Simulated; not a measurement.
**Field-gradient calculation, with input and output: LiSiNO**

System: LiSiNO (16 atoms in the cell).
Method: DFT, PBE, plane-wave PAW, default files, scalar-relativistic, frozen cores, no spin polarisation.

The structure derives from a Materials Project entry. Figures and captions count atoms from 1; the log counts them from 0 in places.

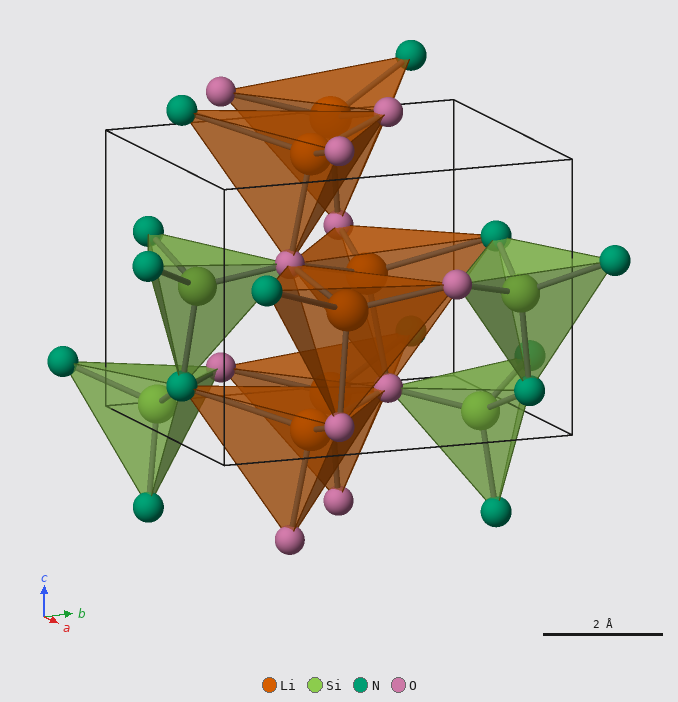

The input geometry (polyhedral view of the cell of the calculation, seen slightly off an axis; polyhedra are completed across the faces of the cell).

Key numbers:

- outcome: converged
- space group (tolerance 0.01 Å): Pca2₁ (29)
- electrons treated: 72
- free energy: −7187.3774 eV
- Fermi energy: 8.122 eV
- gap on the k-point mesh: 5.57 eV
- pressure: 5.04 GPa
- field gradient V_zz (10²¹ V/m²): Li 0.16, Li 0.16, Li 0.16, Li 0.16, Si −2.34, Si −2.34, Si −2.34, Si −2.34 (the first 8 of 16 sites)
- largest force (length of the vector), held atoms and coordinates included: 0.353 eV/Å
- hardware: 1 thread of Intel Xeon (Granite Rapids), 64 GiB of memory available, shared host
- wall time: 14 s
- peak memory: 0.48 GiB

Remarks:

The cell is under a pressure of 5.0 GPa at this level, so it is not at its equilibrium volume.

The input:
```yaml
crystal:
  lattice:
    - [5.18100862, 0.0, 0.0]
    - [0.0, 6.34067667, 0.0]
    - [0.0, 0.0, 4.74235976]
  atoms:
    - { symbol: Li, position: [0.59686949, 0.38691454, 0.99943541] }
    - { symbol: Li, position: [0.40313051, 0.61308546, 0.49943541] }
    - { symbol: Li, position: [0.90313051, 0.38691454, 0.49943541] }
    - { symbol: Li, position: [0.09686949, 0.61308546, 0.99943541] }
    - { symbol: Si, position: [0.41913733, 0.12081202, 0.51092412] }
    - { symbol: Si, position: [0.91913733, 0.87918798, 0.51092412] }
    - { symbol: Si, position: [0.08086267, 0.12081202, 0.01092412] }
    - { symbol: Si, position: [0.58086267, 0.87918798, 0.01092412] }
    - { symbol: "N", position: [0.39129479, 0.08564792, 0.14690105] }
    - { symbol: "N", position: [0.60870521, 0.91435208, 0.64690105] }
    - { symbol: "N", position: [0.10870521, 0.08564792, 0.64690105] }
    - { symbol: "N", position: [0.89129479, 0.91435208, 0.14690105] }
    - { symbol: O, position: [0.04044291, 0.65517733, 0.59273841] }
    - { symbol: O, position: [0.45955709, 0.65517733, 0.09273841] }
    - { symbol: O, position: [0.95955709, 0.34482267, 0.09273841] }
    - { symbol: O, position: [0.54044291, 0.34482267, 0.59273841] }
kpoints:
  mp_grid: { grid: [5, 4, 5] }
scf:
  occupations: { method: fermi_dirac, width: 0.02 }
hamiltonian:
  xc: pbe
  pseudopotentials: { kind: paw, frozen_core: stored }
output:
  forces: true
  stress: true
  populations: true
  efg:
    quadrupole_moments_barn: { Li: -0.0401, "N": 0.02044, O: -0.02558 }
```

Command:
```bash
dft run input.yaml --threads 1 --pin off --max-ram 3072MiB --backend cpu --events-out ev --progress --plain --runs-dir out
```

The program's output:
```
Engine: dft, x86_64-unknown-linux-gnu
Pseudopotentials: kind: paw
Pseudopotential: Li, paw, valence charge 3, recommended cutoff 420 eV (normal), Li.paw
Pseudopotential: Si, paw, valence charge 4, recommended cutoff 420 eV (normal), Si.paw
Pseudopotential: N, paw, valence charge 5, recommended cutoff 420 eV (normal), N.paw
Pseudopotential: O, paw, valence charge 6, recommended cutoff 420 eV (normal), O.paw
Functional definition: PBE
  parameter kappa = 0.804
  parameter beta = 0.06672455060314922
  exchange = pbe_x(kappa = kappa, mu = beta*pi^2/3)
  correlation = pbe_c(beta = beta)
Crystal: 16 atoms, lattice volume = 155.792 Å³
Basis set: ecut = 420 eV, 3039 PW (Γ), exchange–correlation on 72×90×64 points (8 copies of the dense FFT grid, shifted against one another)
Bands: 52, of which v1, the nominal top of the filled ones, is band 36 counted from 1 (35 counted from 0)
Symmetry: 4 space group operations
Space group: Pca21 (ITA 29), of the structure as read, at distance tolerance 5.4e-5 Å
k-points: 27 of 100 (time reversal used)
Non-local potential: Li, projectors of the file, l = 0: 3, l = 1: 2, l = 2: 1
Non-local potential: Si, projectors of the file, l = 0: 2, l = 1: 2, l = 2: 2
Non-local potential: N, projectors of the file, l = 0: 2, l = 1: 2, l = 2: 1
Non-local potential: O, projectors of the file, l = 0: 2, l = 1: 2, l = 2: 1
PAW form: soft (Blöchl's): semilocal exchange-correlation on the pseudo side does not see the compensation charge
PAW one-centre angular grid: Li, 110 points (default); XC on 64 Gauss nodes
PAW one-centre angular grid: Si, 110 points (default); XC on 64 Gauss nodes
PAW one-centre angular grid: N, 110 points (default); XC on 64 Gauss nodes
PAW one-centre angular grid: O, 110 points (default); XC on 64 Gauss nodes
Initial density: superposition of atomic densities (neutral atoms: chi_scale 0, normalization atom), corrected by the library's trained network
Initial wavefunctions: pseudopotential atomic-orbital guess
Functional: x = pbe(κ = 0.804, μ = 0.2195149727645171), c = pbe(β = 0.06672455060314922)
SCF iter   1: F=—  HF=-7187.376048 eV  |F-HF|=—  |Δ(HF+E_count)|=         —  Δρ=2.08e-3  dr2=6.34e-3  ethr=1.77e-3  ⟨swp⟩=6.9  Hψ=6755  notcnv=0  defer=31
preconditioner: auto → Resta (q_TF=auto, 2.399 Å⁻¹)  ε∞=3.5  [insulator: Δε(μ)=5.569 eV  Ē_g=15.149 eV  σ=0.020 eV  W_gap=1.00  n_scr=36 (ndim 8)  ℏωp=23.8 eV  f_vac=0.002  D(μ)=0.00/eV (n_scr^D=0)  ε∞_Penn≈3.5]
SCF iter   2: F=—  HF=-7187.377082 eV  |F-HF|=—  |Δ(HF+E_count)|=   1.03e-3  Δρ=1.17e-3  dr2=1.08e-3  ethr=8.81e-6  ⟨swp⟩=2.1  Hψ=2321  notcnv=0  defer=237
SCF iter   3: F=—  HF=-7187.377388 eV  |F-HF|=—  |Δ(HF+E_count)|=   3.07e-4  Δρ=4.62e-4  dr2=2.65e-4  ethr=1.50e-6  ⟨swp⟩=2.0  Hψ=1710  notcnv=0  defer=237
SCF iter   4: F=—  HF=-7187.377472 eV  |F-HF|=—  |Δ(HF+E_count)|=   8.36e-5  Δρ=8.91e-5  dr2=1.20e-5  ethr=3.68e-7  ⟨swp⟩=2.0  Hψ=1773  notcnv=0  defer=237
SCF iter   5: F=—  HF=-7187.377436 eV  |F-HF|=—  |Δ(HF+E_count)|=   3.58e-5  Δρ=3.82e-5  dr2=1.59e-6  ethr=1.66e-8  ⟨swp⟩=2.0  Hψ=2139  notcnv=0  defer=237
SCF iter   6: F=-7187.377437 eV  HF=-7187.377437 eV  |F-HF|=1.78e-8  |Δ(HF+E_count)|=   9.49e-7  Δρ=6.54e-6  dr2=5.38e-8  ethr=1.39e-10  ⟨swp⟩=11.3  Hψ=7563  notcnv=0
SCF 1 converged in 6 iterations: F = -7187.377437 eV  dr2 = 5.38e-8
  greatest PAW one-centre occupation: 1.000 electrons in one spin orbital (limit 2), on the Li atom at site 3 (counted from 0), in its partial waves of l = 0
```

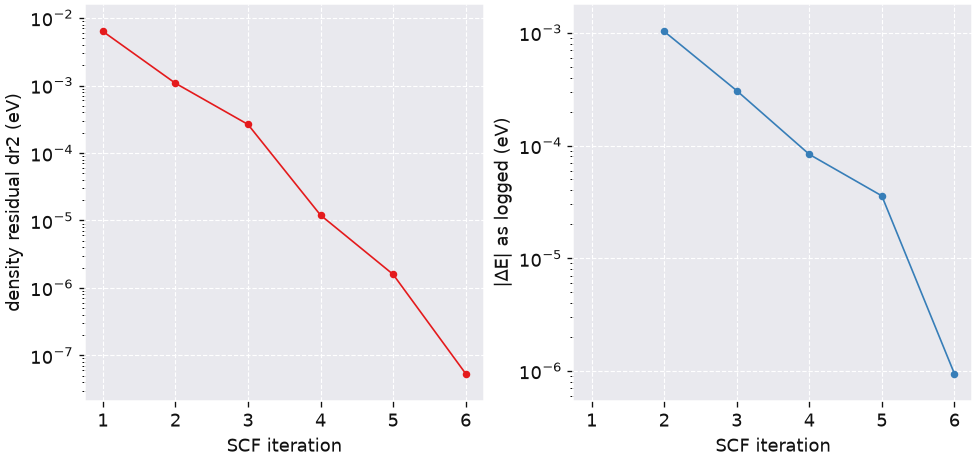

Convergence of the self-consistent field: density residual dr2 and size of the energy change against the SCF iteration. The residual falls at every step.

```
SCF converged after 6 iterations
Free energy (F): -7187.377437 eV
Harris-Foulkes:  -7187.377437 eV  (|F-HF|=1.78e-8)
Internal energy: -7187.377437 eV  (E = F + TS)
E sigma→0 (E₀):  -7187.377437 eV
Fermi energy:    8.122258 eV
--- Per-component energies (eV) ---
  E_band       = -349.999980
  E_kinetic    = 1526.438031
  E_local      = -2992.746212  (includes V_loc(G=0)·N_el)
  E_nonlocal   = 340.149071
  E_hartree    = 1003.888446
  E_xc         = -815.313947
  E_vxc        = -945.899087  (∫ρ·V_xc dr)
  E_paw        = -3281.738669  (= ΣΔE_a)
  E_vpaw       = -285.728020  (= ΣTr[D̂ρ^β])
  E_aug_tail   = 0.010492  (compensation charges beyond the density's cutoff)
  E_ewald      = -2968.064650
  E_smearing   = -0.000000  (= −TS)
  E_closure    = -0.000000  (closes the sum)
  Σ components = -7187.377437   (vs F -7187.377437, Δ=0.00e0)
--- Forces (eV/Å), atoms counted from 1 ---
  atom   1  Li     0.00903426    -0.04384154    -0.00793630
  atom   2  Li    -0.00903426     0.04384154    -0.00793630
  atom   3  Li    -0.00903426    -0.04384154    -0.00793630
  atom   4  Li     0.00903426     0.04384154    -0.00793630
  atom   5  Si     0.00466806    -0.06279318     0.01557025
  atom   6  Si     0.00466806     0.06279318     0.01557025
  atom   7  Si    -0.00466806    -0.06279318     0.01557025
  atom   8  Si    -0.00466806     0.06279318     0.01557025
  atom   9  N      0.07525688     0.15665582    -0.07590883
  atom  10  N     -0.07525688    -0.15665582    -0.07590883
  atom  11  N     -0.07525688     0.15665582    -0.07590883
  atom  12  N      0.07525688    -0.15665582    -0.07590883
  atom  13  O      0.12108566    -0.32501060     0.06829520
  atom  14  O     -0.12108566    -0.32501060     0.06829520
  atom  15  O     -0.12108566     0.32501060     0.06829520
  atom  16  O      0.12108566     0.32501060     0.06829520
  max |Σ_I F_I| component: 8.13e-5 eV/Å
--- Stress (GPa, compression-positive) ---
        4.965991       0.000000       0.000000
        0.000000       5.394096       0.000000
        0.000000       0.000000       4.767916
  P = ⅓ Tr σ = 5.0427 GPa (50.427 kbar)
--- PAW observables at the nuclei: V_zz in 10²¹ V/m², potentials from the cell's mean, atoms counted from 1 ---
  atom   1  Li V_zz =    +0.161384   η = 0.4070   by run symmetry: allowed   C_q = -0.1565 MHz
            electrostatic potential = -170.471726 V   contact ρ = none
  atom   2  Li V_zz =    +0.161384   η = 0.4070   by run symmetry: allowed   C_q = -0.1565 MHz
            electrostatic potential = -170.471726 V   contact ρ = none
  atom   3  Li V_zz =    +0.161384   η = 0.4070   by run symmetry: allowed   C_q = -0.1565 MHz
            electrostatic potential = -170.471726 V   contact ρ = none
  atom   4  Li V_zz =    +0.161384   η = 0.4070   by run symmetry: allowed   C_q = -0.1565 MHz
            electrostatic potential = -170.471726 V   contact ρ = none
  atom   5  Si V_zz =    -2.343733   η = 0.2243   by run symmetry: allowed
            electrostatic potential = -1357.796673 V   contact ρ = none
  atom   6  Si V_zz =    -2.343733   η = 0.2243   by run symmetry: allowed
            electrostatic potential = -1357.796673 V   contact ρ = none
  atom   7  Si V_zz =    -2.343733   η = 0.2243   by run symmetry: allowed
            electrostatic potential = -1357.796673 V   contact ρ = none
  atom   8  Si V_zz =    -2.343733   η = 0.2243   by run symmetry: allowed
            electrostatic potential = -1357.796673 V   contact ρ = none
  atom   9  N  V_zz =    -3.741803   η = 0.0171   by run symmetry: allowed   C_q = -1.8493 MHz
            electrostatic potential = -513.628071 V   contact ρ = none
  atom  10  N  V_zz =    -3.741803   η = 0.0171   by run symmetry: allowed   C_q = -1.8493 MHz
            electrostatic potential = -513.628071 V   contact ρ = none
  atom  11  N  V_zz =    -3.741803   η = 0.0171   by run symmetry: allowed   C_q = -1.8493 MHz
            electrostatic potential = -513.628071 V   contact ρ = none
  atom  12  N  V_zz =    -3.741803   η = 0.0171   by run symmetry: allowed   C_q = -1.8493 MHz
            electrostatic potential = -513.628071 V   contact ρ = none
  atom  13  O  V_zz =    +4.531926   η = 0.1780   by run symmetry: allowed   C_q = -2.8031 MHz
            electrostatic potential = -622.268694 V   contact ρ = none
  atom  14  O  V_zz =    +4.531926   η = 0.1780   by run symmetry: allowed   C_q = -2.8031 MHz
            electrostatic potential = -622.268694 V   contact ρ = none
  atom  15  O  V_zz =    +4.531926   η = 0.1780   by run symmetry: allowed   C_q = -2.8031 MHz
            electrostatic potential = -622.268694 V   contact ρ = none
  atom  16  O  V_zz =    +4.531926   η = 0.1780   by run symmetry: allowed   C_q = -2.8031 MHz
            electrostatic potential = -622.268694 V   contact ρ = none
--- Band table (eV; the first three rows and the last of 27) ---
  k-point 0: bands = ["-37.1448", "-37.1198", "-37.1160", "-37.1155", "-12.4241", "-11.6972", "-11.6261", "-11.5526", "-10.4208", "-8.7253", "-8.4844", "-8.4591", "-2.6202", "-1.4809", "-1.2802", "-0.0640", "0.2710", "0.3450", "1.4764", "1.5286", "1.6665", "2.1884", "2.5004", "2.7936", "2.8707", "3.0304", "3.3614", "3.7993", "3.9983", "4.0205", "4.3632", "4.6127", "4.6312", "4.6564", "4.7463", "5.2078", "10.8950", "11.9864", "12.2456", "13.0482", "13.4447", "13.6625", "14.1293", "14.6905", "14.9695", "15.3771", "15.4034", "15.4958", "16.2967", "16.4155", "16.5243", "16.7219"]
  k-point 1: bands = ["-37.1420", "-37.1194", "-37.1183", "-37.1163", "-12.3220", "-11.6843", "-11.6268", "-11.6135", "-10.3329", "-8.8354", "-8.6863", "-8.4675", "-2.0042", "-1.9666", "-1.7974", "0.2948", "0.3896", "1.0054", "1.3748", "1.4494", "1.9742", "2.0662", "2.2408", "2.7128", "2.9167", "3.2166", "3.3867", "3.8229", "4.0103", "4.0704", "4.2140", "4.4304", "4.5540", "4.6946", "4.7630", "5.1861", "11.3818", "11.9101", "12.5082", "13.1985", "13.2385", "13.3619", "13.6853", "14.1372", "14.6528", "15.1292", "15.2089", "15.6283", "16.3075", "16.4787", "16.5462", "16.5506"]
  k-point 2: bands = ["-37.1346", "-37.1256", "-37.1184", "-37.1173", "-12.0687", "-11.7956", "-11.6566", "-11.6346", "-10.0413", "-9.5042", "-8.5942", "-8.5084", "-2.4351", "-2.3650", "-0.6532", "0.4215", "0.7319", "1.1485", "1.1832", "1.4872", "1.7824", "2.2386", "2.2802", "2.5300", "3.2294", "3.3884", "3.4305", "3.4725", "3.8408", "3.9625", "4.2262", "4.4114", "4.5781", "4.6896", "4.9530", "5.2058", "11.7775", "12.1757", "12.1927", "12.6039", "13.2170", "13.3956", "13.5282", "13.6013", "14.5306", "14.8851", "14.9186", "15.2869", "16.2785", "16.2873", "16.7456", "17.0965"]
  k-point 26: bands = ["-37.1295", "-37.1247", "-37.1222", "-37.1194", "-11.8498", "-11.7577", "-11.7394", "-11.7200", "-9.7334", "-9.3452", "-9.2099", "-8.8712", "-1.7162", "-1.1322", "-1.1175", "-0.3168", "0.9300", "1.1067", "1.5795", "1.7453", "1.9563", "1.9813", "2.2173", "2.3468", "2.6913", "3.0052", "3.2573", "3.3187", "3.8364", "4.0125", "4.0434", "4.1048", "4.8810", "5.0394", "5.0487", "5.2100", "12.2320", "12.3220", "12.4704", "12.6505", "12.7277", "13.0058", "13.3068", "13.5395", "14.3230", "14.6157", "14.9474", "15.1338", "16.1843", "16.3540", "16.4879", "16.5609"]
--- Löwdin populations: 16 sites ---
  site symbol       q [e]
     0     Li      2.2369
     1     Li      2.2369
     2     Li      2.2369
     3     Li      2.2369
     4     Si      2.5499
     5     Si      2.5499
     6     Si      2.5499
     7     Si      2.5499
     8      N      6.0048
     9      N      6.0048
    10      N      6.0048
    11      N      6.0048
    12      O      6.9814
    13      O      6.9814
    14      O      6.9814
    15      O      6.9814
  spilling = 0.012611 (of n_electrons = 72.000000)
```

File populations.tsv:
```
# site	symbol	l	j	q
# orbitals = lowdin
# n_electrons = 72.000000
# spilling = 0.012611
0	Li	0_1S	-	1.954463
0	Li	0_2S	-	0.282462
1	Li	0_1S	-	1.954463
1	Li	0_2S	-	0.282462
2	Li	0_1S	-	1.954463
2	Li	0_2S	-	0.282462
3	Li	0_1S	-	1.954463
3	Li	0_2S	-	0.282462
4	Si	0_3S	-	0.779820
4	Si	1_3P	-	1.770048
5	Si	0_3S	-	0.779820
5	Si	1_3P	-	1.770048
6	Si	0_3S	-	0.779820
6	Si	1_3P	-	1.770048
7	Si	0_3S	-	0.779820
7	Si	1_3P	-	1.770048
8	N	0_2S	-	1.397093
8	N	1_2P	-	4.607668
9	N	0_2S	-	1.397093
9	N	1_2P	-	4.607668
10	N	0_2S	-	1.397093
10	N	1_2P	-	4.607668
11	N	0_2S	-	1.397093
11	N	1_2P	-	4.607668
12	O	0_2S	-	1.703699
12	O	1_2P	-	5.277749
13	O	0_2S	-	1.703699
13	O	1_2P	-	5.277749
14	O	0_2S	-	1.703699
14	O	1_2P	-	5.277749
15	O	0_2S	-	1.703699
15	O	1_2P	-	5.277749
```

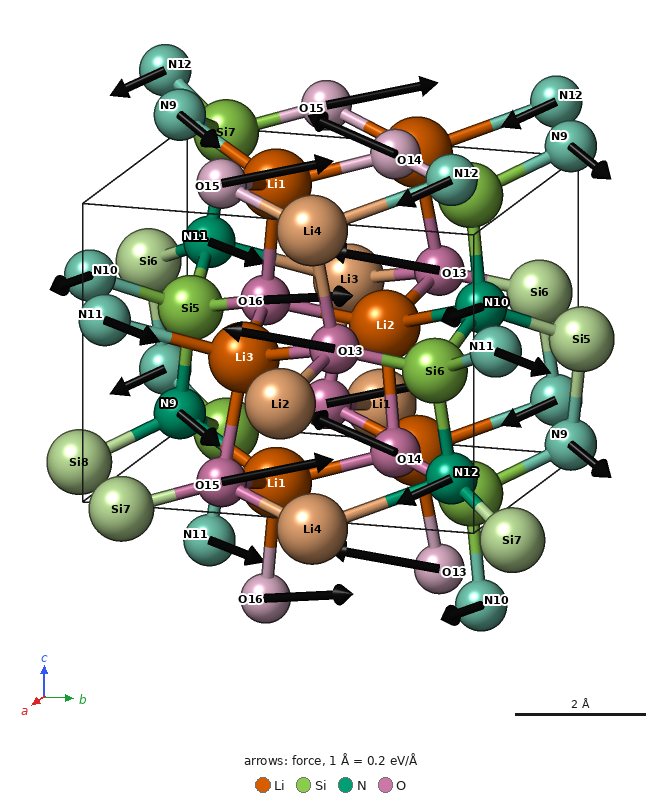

Forces on the atoms as black arrows (ball-and-stick view of the cell of the calculation, seen slightly off an axis; neighbours outside the cell are drawn fainter; atoms are numbered from 1 in the order of the input). The largest act on all 4 O atoms (0.35 eV/Å); all 4 N atoms (0.19 eV/Å). The geometry is not a stationary point of this energy.
